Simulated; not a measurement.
## GaP (F-43m): G0W0 against the exchange fraction of its start

How do the start's gap and the G0W0 gap of GaP (F-43m) follow the exact-exchange fraction?

Program: an electronic-structure code. Level of theory: G0W0 on a series of starts, plane waves, PAW. Results are calculated unless marked as measured.

**The experiments to reproduce.**

- Gap 2.25 ± 0.04 eV: optical gap from Tauc plot (fundamental, indirect); spectroscopic ellipsometry, Tauc-Lorentz fit and Tauc plot; 300 K; film (GaP layer on Si reference sample) on Si (“Assessment of GaPSb/Si tandem material association properties for photoelectrochemical cells”, 2020, arxiv:2002.02774).

Report form: the programs' logs are mostly left out.

In doubt: masses and optical values from hybrid runs of this build are listed as unsure, which bears on the screening that GW takes from such a start.

## (1) The starting structure

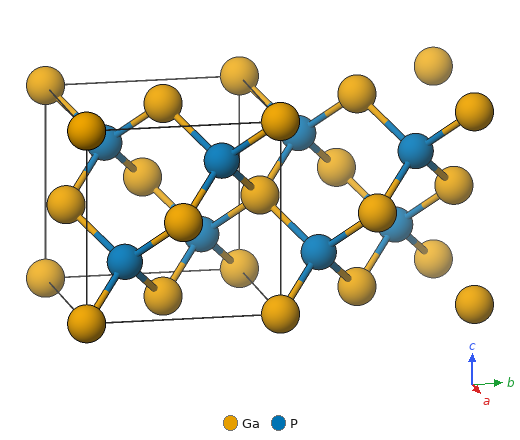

The starting structure, seen slightly off an axis (gallium orange, phosphorus blue). 1×2×1 cells are drawn. This picture shows the conventional cell, with its axes. Bonds to atoms that aren't drawn are left out. Some periodic images of atoms are drawn too.

The cell and positions come from the Crystallography Open Database and are kept as given unless a step says otherwise.

## (2) Start PBE

Now the one-shot GW correction: screening in the RPA, then the self-energy of the levels asked for. This step takes PAW set soft_1 files.

This step: G0W0 on PBE, plane waves, PAW; PAW set soft_1.

File input.yaml:

```yaml
crystal:
  lattice:
    - [0.0, 2.72525, 2.72525]
    - [2.72525, 0.0, 2.72525]
    - [2.72525, 2.72525, 0.0]
  atoms:
    - { symbol: Ga, position: [0.0, 0.0, 0.0] }
    - { symbol: P, position: [0.25, 0.25, 0.25] }
kpoints:
  mp_grid: { grid: [6, 6, 6] }
hamiltonian:
  xc: pbe
  pseudopotentials: { kind: paw, paw: { folder: soft_1 } }
scf:
  occupations: { method: fixed }
gw:
  n_empty_bands: 168
  ecut_chi: 150.0
  qp_bands: [v2, c2]
  qp_kpoints: band_edges
  screening: { model: contour_deformation }
```

The run is started by

```sh
$ dft run input.yaml --threads 3 --pin off --max-ram 92160MiB --backend cuda --events-out ev --progress --plain --runs-dir out --devices 1 --max-vram 13GiB
```

Run time: 19 s. Hardware: 1 × NVIDIA H100 80GB HBM3 (shared by 6 runs) with 3 threads of AMD EPYC 7R13 (Zen 3), shared host; peak memory 1.1 GiB.

Numbers from this step:

```yaml
bands_summed: 177
rpa_eps_infinity_on_this_mesh_eigenvalues: 12.16, 12.16, 12.16
plane_waves_in_the_screening_matrix: 169
q_points_in_the_mesh: 216
g0w0_gap_on_the_mesh: 2.160 eV
k_of_the_valence_top: 0, 0, 0
k_of_the_conduction_bottom: 0, -0.5, -0.5
starting_gap_on_the_mesh: 1.651 eV
z_at_the_valence_top: 0.7650
z_at_the_conduction_bottom: 0.7926
least_direct_g0w0_gap_on_the_computed_points: 2.673 eV
```

The gap on the mesh goes from 1.65 eV to 2.16 eV, a correction of +0.51 eV. Between the two edge states, bare exchange in place of the xc potential would open the gap by 5.43 eV, and correlation takes back 4.93 eV.

## (3) Start PBE with 15 % exact exchange

The share of exact exchange in the start is moved, to follow start and result together. These starts are built on PBE, whatever the semilocal base run was.

This step: G0W0 on PBE (exact-exchange fraction 0.15), plane waves, PAW; PAW set soft_1.

input.yaml, as its differences from that of step 2:

```diff
@@ -11,3 +11,3 @@
 hamiltonian:
-  xc: pbe
+  xc: { exchange: pbe, correlation: pbe, exx: { coeff: 0.15 } }
   pseudopotentials: { kind: paw, paw: { folder: soft_1 } }
```

It took 27 s on 1 × NVIDIA H100 80GB HBM3 (shared by 6 runs) with 3 threads; peak memory 1.3 GiB; 34 s of CPU time.

Numbers from this step:

```yaml
bands_summed: 177
rpa_eps_infinity_on_this_mesh_eigenvalues: 8.771, 8.771, 8.771
plane_waves_in_the_screening_matrix: 169
q_points_in_the_mesh: 216
g0w0_gap_on_the_mesh: 2.442 eV
k_of_the_valence_top: 0, 0, 0
k_of_the_conduction_bottom: 0, -0.5, -0.5
starting_gap_on_the_mesh: 2.423 eV
z_at_the_valence_top: 0.7894
z_at_the_conduction_bottom: 0.8136
least_direct_g0w0_gap_on_the_computed_points: 3.037 eV
```

Against the run with 6×6×6 mesh, 168 empty bands, screening to 150 eV, PAW set soft_1 files on PBE, the gap moves by +0.28 eV, while the start moved by +0.77 eV.

## (4) Start PBE with 20 % exact exchange

This step: G0W0 on PBE (exact-exchange fraction 0.2), plane waves, PAW; PAW set soft_1.

input.yaml, as its differences from that of step 3:

```diff
@@ -11,3 +11,3 @@
 hamiltonian:
-  xc: { exchange: pbe, correlation: pbe, exx: { coeff: 0.15 } }
+  xc: { exchange: pbe, correlation: pbe, exx: { coeff: 0.2 } }
   pseudopotentials: { kind: paw, paw: { folder: soft_1 } }
```

The job ended after 28 s (1 × NVIDIA H100 80GB HBM3 (shared by 6 runs) with 3 threads; peak memory 1.3 GiB; 34 s of CPU time).

This step gave:

- bands summed: 177
- RPA ε∞ on this mesh (eigenvalues): 8.035, 8.035, 8.035
- plane waves in the screening matrix: 169
- G0W0 gap on the mesh: 2.533 eV
- k of the valence top: 0, 0, 0
- k of the conduction bottom: 0, -0.5, -0.5
- starting gap on the mesh: 2.688 eV
- least direct G0W0 gap on the computed points: 3.156 eV

Against the run with 6×6×6 mesh, 168 empty bands, screening to 150 eV, PAW set soft_1 files on PBE with 15 % exact exchange, the gap moves by +0.09 eV, while the start moved by +0.27 eV.

## (5) Start PBE with 35 % exact exchange

This step: G0W0 on PBE (exact-exchange fraction 0.35), plane waves, PAW; PAW set soft_1.

input.yaml, as its differences from that of step 4:

```diff
@@ -11,3 +11,3 @@
 hamiltonian:
-  xc: { exchange: pbe, correlation: pbe, exx: { coeff: 0.2 } }
+  xc: { exchange: pbe, correlation: pbe, exx: { coeff: 0.35 } }
   pseudopotentials: { kind: paw, paw: { folder: soft_1 } }
```

It took 30 s on 1 × NVIDIA H100 80GB HBM3 (shared by 6 runs) with 3 threads; peak memory 1.3 GiB; 36 s of CPU time.

This step gave:

```
bands summed                                 : 177
RPA ε∞ on this mesh (eigenvalues)            : 6.439, 6.439, 6.439
plane waves in the screening matrix          : 169
G0W0 gap on the mesh                         : 2.799 eV
k of the valence top                         : 0, 0, 0
k of the conduction bottom                   : 0, -0.5, -0.5
starting gap on the mesh                     : 3.503 eV
least direct G0W0 gap on the computed points : 3.504 eV
```

Against the run with 6×6×6 mesh, 168 empty bands, screening to 150 eV, PAW set soft_1 files on PBE with 20 % exact exchange, the gap moves by +0.27 eV, while the start moved by +0.81 eV.

## (6) Start PBE with 50 % exact exchange

This step: G0W0 on PBE (exact-exchange fraction 0.5), plane waves, PAW; PAW set soft_1.

input.yaml, as its differences from that of step 5:

```diff
@@ -11,3 +11,3 @@
 hamiltonian:
-  xc: { exchange: pbe, correlation: pbe, exx: { coeff: 0.35 } }
+  xc: { exchange: pbe, correlation: pbe, exx: { coeff: 0.5 } }
   pseudopotentials: { kind: paw, paw: { folder: soft_1 } }
```

The job ended after 32 s (1 × NVIDIA H100 80GB HBM3 (shared by 6 runs) with 3 threads; peak memory 1.3 GiB; 36 s of CPU time).

Numbers from this step:

| Quantity | Value |
| --- | --- |
| bands summed | 177 |
| RPA ε∞ on this mesh (eigenvalues) | 5.396, 5.396, 5.396 |
| plane waves in the screening matrix | 169 |
| G0W0 gap on the mesh | 3.054 eV |
| k of the valence top | 0, 0, 0 |
| k of the conduction bottom | 0, -0.5, -0.5 |
| starting gap on the mesh | 4.344 eV |
| least direct G0W0 gap on the computed points | 3.840 eV |

Against the run with 6×6×6 mesh, 168 empty bands, screening to 150 eV, PAW set soft_1 files on PBE with 35 % exact exchange, the gap moves by +0.26 eV, while the start moved by +0.84 eV.

## (7) Start PBE with 75 % exact exchange

This step: G0W0 on PBE (exact-exchange fraction 0.75), plane waves, PAW; PAW set soft_1.

input.yaml, as its differences from that of step 6:

```diff
@@ -11,3 +11,3 @@
 hamiltonian:
-  xc: { exchange: pbe, correlation: pbe, exx: { coeff: 0.5 } }
+  xc: { exchange: pbe, correlation: pbe, exx: { coeff: 0.75 } }
   pseudopotentials: { kind: paw, paw: { folder: soft_1 } }
```

Elapsed: 31 s, on 1 × NVIDIA H100 80GB HBM3 (shared by 6 runs) with 3 threads; peak memory 1.4 GiB; 37 s of CPU time.

Numbers from this step:

```
bands summed                                 : 177
RPA ε∞ on this mesh (eigenvalues)            : 4.289, 4.289, 4.289
plane waves in the screening matrix          : 169
G0W0 gap on the mesh                         : 3.456 eV
k of the valence top                         : 0, 0, 0
k of the conduction bottom                   : 0, -0.5, -0.5
starting gap on the mesh                     : 5.797 eV
least direct G0W0 gap on the computed points : 4.378 eV
```

Against the run with 6×6×6 mesh, 168 empty bands, screening to 150 eV, PAW set soft_1 files on PBE with 50 % exact exchange, the gap moves by +0.40 eV, while the start moved by +1.45 eV.

## (8) Start Hartree-Fock

This step: G0W0 on Hartree-Fock, plane waves, PAW; PAW set soft_1.

input.yaml, as its differences from that of step 7:

```diff
@@ -11,3 +11,3 @@
 hamiltonian:
-  xc: { exchange: pbe, correlation: pbe, exx: { coeff: 0.75 } }
+  xc: hf
   pseudopotentials: { kind: paw, paw: { folder: soft_1 } }
```

Run time: 33 s. Hardware: 1 × NVIDIA H100 80GB HBM3 (shared by 6 runs) with 3 threads; peak memory 1.4 GiB.

Numbers from this step:

```
bands summed                                 : 177
RPA ε∞ on this mesh (eigenvalues)            : 3.513, 3.513, 3.513
plane waves in the screening matrix          : 169
G0W0 gap on the mesh                         : 3.820 eV
k of the valence top                         : 0, 0, 0
k of the conduction bottom                   : 0, -0.5, -0.5
starting gap on the mesh                     : 7.608 eV
least direct G0W0 gap on the computed points : 4.875 eV
```

Against the run with 6×6×6 mesh, 168 empty bands, screening to 150 eV, PAW set soft_1 files on PBE with 75 % exact exchange, the gap moves by +0.36 eV, while the start moved by +1.81 eV.

## (9) The series

All with 6×6×6 mesh, 168 empty bands, screening to 150 eV, PAW set soft_1 files. The hybrids mix exact exchange into PBE; the row at zero is PBE, and that at one is Hartree-Fock, without correlation. Times are wall times on 1 × NVIDIA H100 80GB HBM3 (shared by 6 runs) with 3 threads of AMD EPYC 7R13 (Zen 3), shared host, good to a factor of about two.

```
exact-exchange fraction  starting gap (eV)  G0W0 gap (eV)  shift (eV)  mean RPA ε∞  time
                      0               1.65           2.16       +0.51        12.16  19 s
                   0.15               2.42           2.44       +0.02         8.77  27 s
                    0.2               2.69           2.53       −0.16         8.04  28 s
                   0.35               3.50           2.80       −0.70         6.44  30 s
                    0.5               4.34           3.05       −1.29         5.40  32 s
                   0.75               5.80           3.46       −2.34         4.29  31 s
                      1               7.61           3.82       −3.79         3.51  33 s
```

How the two edges are built up, in eV (the quasiparticle level is the starting level plus Σx plus Σc less Vxc):

```
         run               edge  start      Σx     Σc     Vxc     Z    QP
         PBE        valence top   7.08  -17.15   1.16  -15.40  0.77  6.49
         PBE  conduction bottom   8.73   -6.90  -3.77  -10.59  0.79  8.65
Hartree-Fock        valence top   5.00  -17.04   0.94  -17.00  0.87  5.91
Hartree-Fock  conduction bottom  12.61   -5.81  -2.90   -5.83  0.89  9.73
```

For a hybrid start, Vxc holds its share of exact exchange.

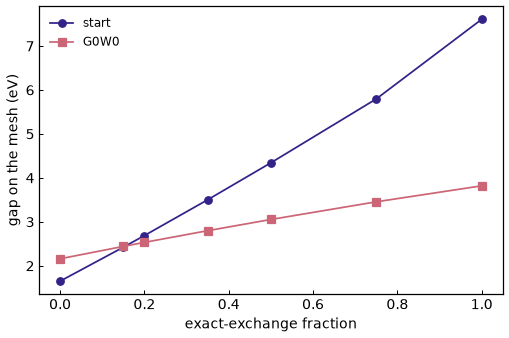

Starting and G0W0 gaps against the exact-exchange fraction.

## (10) Outcome

```
PBE                          : start 1.65 eV, G0W0 2.16 eV
PBE with 15 % exact exchange : start 2.42 eV, G0W0 2.44 eV
PBE with 20 % exact exchange : start 2.69 eV, G0W0 2.53 eV
PBE with 35 % exact exchange : start 3.50 eV, G0W0 2.80 eV
PBE with 50 % exact exchange : start 4.34 eV, G0W0 3.05 eV
PBE with 75 % exact exchange : start 5.80 eV, G0W0 3.46 eV
Hartree-Fock                 : start 7.61 eV, G0W0 3.82 eV
known limits                 : not at the basis limit; no spin-orbit coupling
```

What this shows: From 0 to 1 the starting gap changes by +5.96 eV and the G0W0 gap by +1.66 eV, while the mean ε∞ goes from 12.16 to 3.51. The correction changes sign near 0.16, where start and G0W0 agree at about 2.45 eV; one over ε∞ there is 0.12. Against experiment, by G0W0@PBE: the gap of 2.16 eV lies −0.09 eV from the measured 2.25 ± 0.04 eV (indirect, 300 K, on Si, 2020). The fundamental gap at the top of the series is 3.82 eV. These are gaps on a coarse mesh. The calculation has static nuclei and no excitons; a measured gap holds zero-point and thermal motion, which mostly lowers it. Bands and cutoff are finite, so the gap is not at the basis limit. The miss can reach some tenths of an eV and take either sign; the mesh is an error of its own. The program warns that the mesh is coarse for exact exchange, which bears on the hybrid start's gap. The many-body steps are scalar-relativistic: spin-orbit coupling is not in them.

[Paths, hosts, dates, memory and timing lines, banners, echoed tables and standing remarks are left out of the program output.]

[Logs are printed without paths, hosts, clocks, repeated set-up lines and the standing remarks that a program may print on its own settings, such as how far it seeks lower states.]

[Runs of the session that timed out or met a known fault of the program may be left out.]

[Cells called generated may have been cut or substituted from an entry of the Crystallography Open Database or the Materials Project.]

[Hosts, paths, dates, database ids (printed as entryN), source tags and the programs' standing remarks are cut or masked in the printed files.]
